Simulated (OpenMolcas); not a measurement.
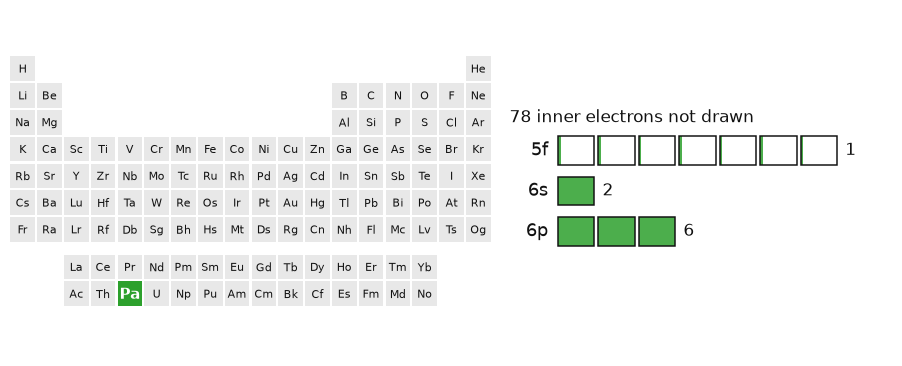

Left, the place of protactinium in the periodic table; right, the outer shells of the leading configuration of the lowest level: a box for each of the 2l + 1 orbitals, shaded by the share of the shell that is filled, with the electron count at the right.

Multiconfigurational calculation for Pa⁴⁺

System: Pa⁴⁺, among 6 point charges of −1 e at 2.54 Å, trigonal prism (D3h), axial distortion 1.17, whose field is part of the energies.
Method: state-averaged CASSCF, active space 1 electron in the shell 5f, basis ANO-RCC-VTZP, DKH2 scalar Hamiltonian, spin-orbit coupling by RASSI with atomic mean-field integrals (OpenMolcas).

Input file:
```
&GATEWAY
Coord
1

Pa 0.0 0.0 0.0
Basis=ANO-RCC-VTZP
Group=NoSym
NoMove
AngMom=0.0 0.0 0.0
AMFI
XField
6 Angstrom 0
2.140951 0.000000 1.366722 -1.000000
-1.070475 1.854118 1.366722 -1.000000
-1.070475 -1.854118 1.366722 -1.000000
2.140951 0.000000 -1.366722 -1.000000
-1.070475 1.854118 -1.366722 -1.000000
-1.070475 -1.854118 -1.366722 -1.000000
&SEWARD
&RASSCF
FileOrb=start.orb
Symmetry=1
Spin=2
nActEl=1 0 0
Inactive=43
Ras2=7
CIRoot=7 7 1
SDav=7
CIMx=300
Iter=120 100
PrWF=0.3
OrbListing=Nothing
MaxOrb=0
>>> COPY $Project.JobIph JOB001
&RASSI
NrOfJobIphs=1 7
1 2 3 4 5 6 7
IphNames
JOB001
EJob
SpinOrbit
DIPRint=1.0
SOCoupling=1000.0
Subsets=2
Property=9
'ANGMOM' 1 'ANGMOM' 2 'ANGMOM' 3 'MLTPL  1' 1 'MLTPL  1' 2 'MLTPL  1' 3
'AMFI' 1 'AMFI' 2 'AMFI' 3
SOProperty=3
'ANGMOM' 1 'ANGMOM' 2 'ANGMOM' 3
```

The file start.orb holds starting orbitals from an earlier step. A driver script formed the levels outside the program, from RASSI's spin-orbit matrix and the active-space energies, averaged over the components of each term or state.

Hardware: 1 thread of Arm Neoverse V1, 24 GiB of memory available, shared host.

Launched with:
```bash
OMP_NUM_THREADS=1 MOLCAS_MEM=2252 MOLCAS_PROJECT=a pymolcas a.inp > a.log  # once for each step of the input, in one work folder
```

The program's output (extracts):
```
--- SEWARD ---
Basis set label: PA.ANO-RCC...9S8P6D4F2G1H.

      Electronic valence basis set:
      ------------------
      Associated Effective Charge  91.000000 au
      Associated Actual Charge     91.000000 au
      Nuclear Model: Point charge

      Shell  nPrim  nBasis  Cartesian Spherical Contaminant
         s      27       9        X
         p      24       8        X
         d      18       6                 X
         f      14       4                 X
         g       6       2                 X
         h       3       1                 X
                  Relativistic Douglas-Kroll-Hess integrals:
                    - DKH order of Hamiltonian: 2
                    - DKH order of Properties : 0
                  Atomic mean-field integrals
--- RASSCF ---
Wave function specifications:
      -----------------------------

      Number of closed shell electrons          86
      Number of electrons in active shells       1
      Max number of holes in RAS1 space          0
      Max nr of electrons in RAS3 space          0
      Number of inactive orbitals               43
      Number of active orbitals                  7
      Number of secondary orbitals              70
      Spin quantum number                      0.5
      State symmetry                             1
Orbital specifications:
      -----------------------

      Symmetry species                           1
                                                 a
      Frozen orbitals                            0
      Inactive orbitals                         43
      Active orbitals                            7
      RAS1 orbitals                              0
      RAS2 orbitals                              7
      RAS3 orbitals                              0
      Secondary orbitals                        70
      Deleted orbitals                           0
      Number of basis functions                120
      Number of CSFs                             7
      Number of root(s) required                 7
      Iter CI   SX   CI       RASSCF       Energy    max ROT     max BLB   max BLB  Level Ln srch  Step   QN
          iter iter root      energy       change     param      element    value   shift minimum  type update
 Nr of preliminary CI iterations:   1
      Total energies have been shifted. Add               -27000.00 au
        1   1   11    0  -180.33532191    0.00E+00   1.31E-01*  42  55 1  2.13E-01*  0.39   0.00    SX    NO
        2   1   10    0  -180.42341204   -8.81E-02*  1.10E-02   37  70 1  5.70E-02*  0.49   0.00    SX    NO
        3   1    9    0  -180.42926790   -5.86E-03*  5.55E-03   42  55 1  1.82E-02*  0.48   0.00    SX    NO
        4   1    8    0  -180.42985335   -5.85E-04* -3.76E-03   40  53 1 -4.94E-03*  0.48   0.00    SX    NO
        5   1    8    0  -180.42992422   -7.09E-05*  2.90E-03   42  55 1  2.04E-03*  0.48   1.07    QN   YES
        6   1    7    0  -180.42993700   -1.28E-05* -1.81E-03   42  63 1 -5.20E-04*  0.48   1.30    QN   YES
        7   1    7    0  -180.42993843   -1.43E-06*  8.67E-04   42  55 1 -2.22E-04*  0.48   1.24    QN   YES
        8   1    6    0  -180.42993863   -2.06E-07*  3.97E-04   42  55 1 -1.16E-04*  0.48   1.39    QN   YES
        9   1    5    0  -180.42993867   -3.56E-08* -7.66E-05   42  63 1  3.34E-05   0.48   1.15    QN   YES
       10   1    5    0  -180.42993867   -2.52E-09  -3.59E-05   41  67 1 -1.35E-05   0.48   1.36    QN   YES
      Convergence after 10 iterations
       11   1    5    0  -180.42993867   -4.69E-10  -3.59E-05   42  55 1  4.53E-06   0.48   1.36    QN   YES
      Natural orbitals and occupation numbers for root  1
      sym 1:   0.000000   0.000000   0.000000   1.000000   0.000000  -0.000000   0.000000
      Natural orbitals and occupation numbers for root  2
      sym 1:   0.000000  -0.000000   0.000000  -0.000000   1.000000   0.000000   0.000000
      Natural orbitals and occupation numbers for root  3
      sym 1:  -0.000000  -0.000000   1.000000  -0.000000   0.000000  -0.000000   0.000000
::    RASSCF root number  1 Total energy: -27180.43211231
::    RASSCF root number  2 Total energy: -27180.43132537
::    RASSCF root number  3 Total energy: -27180.43132537
::    RASSCF root number  4 Total energy: -27180.42898860
::    RASSCF root number  5 Total energy: -27180.42889336
::    RASSCF root number  6 Total energy: -27180.42846284
::    RASSCF root number  7 Total energy: -27180.42846284
--- RASSI ---
SPIN-FREE ENERGIES:
  (Shifted by EMIN (a.u.) =     -27180.4321123078)

 SF State       Relative EMIN(au)   Rel lowest level(eV)    D:o, cm**(-1)      L_eff

     1             0.0000000000        0.0000000000              0.0000         3.0
     2             0.0007869337        0.0214135562            172.7120         3.0
     3             0.0007869414        0.0214137662            172.7137         3.0
     4             0.0031237058        0.0850003657            685.5742         3.0
     5             0.0032189493        0.0875920737            706.4777         3.0
     6             0.0036494641        0.0993069767            800.9648         3.0
     7             0.0036494641        0.0993069767            800.9648         3.0
     Dipole printing threshold changed to   1.00000000E+00

++ Dipole transition strengths (spin-free states):
   -----------------------------------------------
     for osc. strength at least  1.00000000E+00

  ( Max oscillator strength is only    1.5182809599494820E-006 )
--
Eigenvalues of complex Hamiltonian:
   -----------------------------------
  (Shifted by EMIN (a.u.) =     -27180.4321123078)

 SO State       Relative EMIN(au)   Rel lowest level(eV)    D:o, cm**(-1)     J-value

     1            -0.0161011706        0.0000000000              0.0000         2.5
     2            -0.0161011706        0.0000000000              0.0000         2.5
     3            -0.0138281847        0.0618510986            498.8628         2.1
     4            -0.0138281847        0.0618510986            498.8628         2.1
     5            -0.0133700444        0.0743177312            599.4129         1.2
     6            -0.0133700444        0.0743177312            599.4129         1.2
     7             0.0127506511        0.7850980641           6332.2429         3.5
     8             0.0127506511        0.7850980641           6332.2429         3.5
     9             0.0141048949        0.8219489174           6629.4651         3.2
    10             0.0141048949        0.8219489174           6629.4651         3.2
    11             0.0156130896        0.8629889847           6960.4756         1.4
    12             0.0156130896        0.8629889847           6960.4756         1.4
    13             0.0160462225        0.8747751320           7055.5373         2.6
    14             0.0160462225        0.8747751320           7055.5373         2.6
Weights of the five most important spin-orbit-free states for each spin-orbit state.

 SO State  Total energy (au)           Spin-free states, spin, and weights
 -------------------------------------------------------------------------------------------------------
    1        -0.016101       1 0.5  0.4419    2 0.5  0.2790    3 0.5  0.2790    6 0.5  0.0000    7 0.5  0.0000
    2        -0.016101       1 0.5  0.4419    2 0.5  0.2790    3 0.5  0.2790    6 0.5  0.0000    7 0.5  0.0000
    3        -0.013828       6 0.5  0.3357    7 0.5  0.3357    3 0.5  0.1643    2 0.5  0.1643    4 0.5  0.0000
    4        -0.013828       6 0.5  0.3357    7 0.5  0.3357    3 0.5  0.1643    2 0.5  0.1643    4 0.5  0.0000
    5        -0.013370       4 0.5  0.4319    5 0.5  0.4288    7 0.5  0.0697    6 0.5  0.0697    1 0.5  0.0000
    6        -0.013370       4 0.5  0.4319    5 0.5  0.4288    7 0.5  0.0697    6 0.5  0.0697    1 0.5  0.0000
    7         0.012751       1 0.5  0.5581    2 0.5  0.2210    3 0.5  0.2210    7 0.5  0.0000    6 0.5  0.0000
    8         0.012751       1 0.5  0.5581    2 0.5  0.2210    3 0.5  0.2210    7 0.5  0.0000    6 0.5  0.0000
    9         0.014105       3 0.5  0.3357    2 0.5  0.3357    6 0.5  0.1643    7 0.5  0.1643    1 0.5  0.0000
   10         0.014105       3 0.5  0.3357    2 0.5  0.3357    6 0.5  0.1643    7 0.5  0.1643    1 0.5  0.0000
   11         0.015613       4 0.5  0.5050    5 0.5  0.4947    6 0.5  0.0001    7 0.5  0.0001    2 0.5  0.0000
   12         0.015613       4 0.5  0.5050    5 0.5  0.4947    6 0.5  0.0001    7 0.5  0.0001    2 0.5  0.0000
```

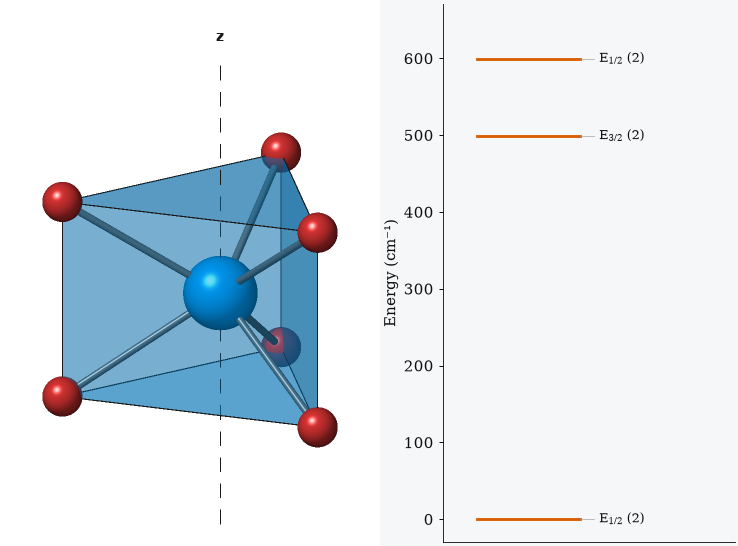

Pa⁴⁺ (5f) among 6 point charges of −1 e at 2.54 Å, arranged as: trigonal prism (D3h), axial distortion 1.17, with its levels. Labels give the representation in O, Td, D4 or D3 as the site allows (double group for half-integer spin) where it could be assigned and, in brackets, the degeneracy; spin-free states, where drawn, share the zero of the spin-orbit levels. The ground level is E₁/₂, a Kramers doublet, 100 % from states of spin multiplicity 2, effective J = 2.50, with |mJ| = 1/2 the largest share (100 %). Its principal g values are 0.88, 2.56 and 2.56, easy-plane. The next level lies at 499 cm⁻¹ (E₃/₂). The lowest J multiplet spreads over 599 cm⁻¹.

Results in brief:

| quantity | value |
| --- | --- |
| outcome | converged |
| energy of the lowest spin-free term | −27180.43211 hartree |
| energy of the lowest spin-orbit level | −27180.44821 hartree |
| largest spread among components of a term | 0.0 cm⁻¹ |
| wall time | 11 s |

Notes:

To bear in mind: point charges have no covalency.
